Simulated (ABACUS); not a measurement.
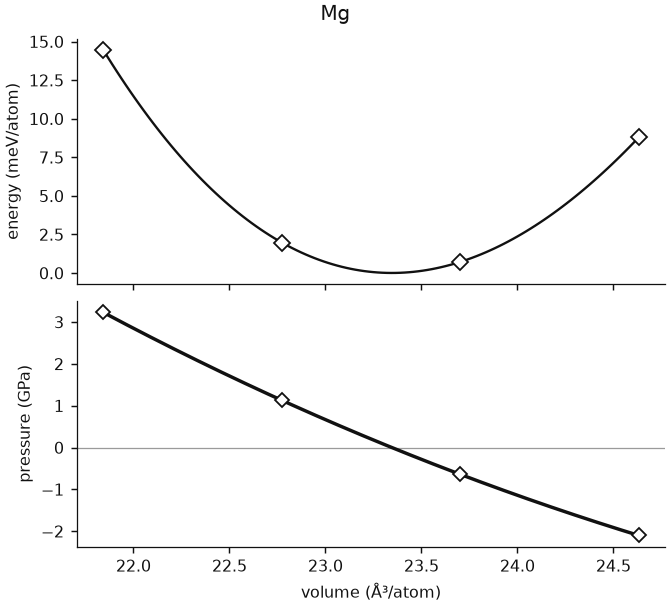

Plotted: energy and pressure against volume for Mg, space group P6_3/mmc (No. 194).

Starting cell:
```
Mg
1.0
     3.20930    0.00000    0.00000
    -1.60465    2.77934    0.00000
     0.00000    0.00000    5.21030
Mg
2
Direct
  0.66667 0.33333 0.75000
  0.33333 0.66667 0.25000
```

Calculation (ABACUS 3.10.1): DFT in plane waves or numerical atomic orbitals with pseudopotentials, no spin polarisation; energies at scaled volumes of the given cell, shape and fractions fixed, counted from the fit's minimum, third-order Birch-Murnaghan fit. Level: r2SCAN.

- k mesh: 7×7×4
- occupations: Fermi–Dirac
- smearing width: 0.05 eV
- potentials: SG15 ONCV 1.2 PBE
- wave cutoff: 1361 eV
- density cutoff: 5442 eV
- program settings: basis DZP

### Give the fitted equation-of-state parameters.

A third-order Birch–Murnaghan fit gives V0 = 23.35 Å³/atom, B0 = 43.2 GPa and B′ = 3.6.

### How does the pressure vary with volume?

It falls from 3.23 GPa at volume 21.84 Å³/atom to −2.10 GPa at 24.63 Å³/atom, and changes sign near 23.37 Å³/atom.

Note: home made orbitals; shape and atomic fractions are frozen while scaling, which makes layered, chain and framework solids too stiff.

Run times: 4 of the runs behind this (r2SCAN equation of state; inputs of 2 atoms) needed 9.3 to 12 s of wall time each, on 4 MPI ranks of Intel Xeon Platinum 8488C (Sapphire Rapids). The hosts were shared with other jobs, which can slow a run.
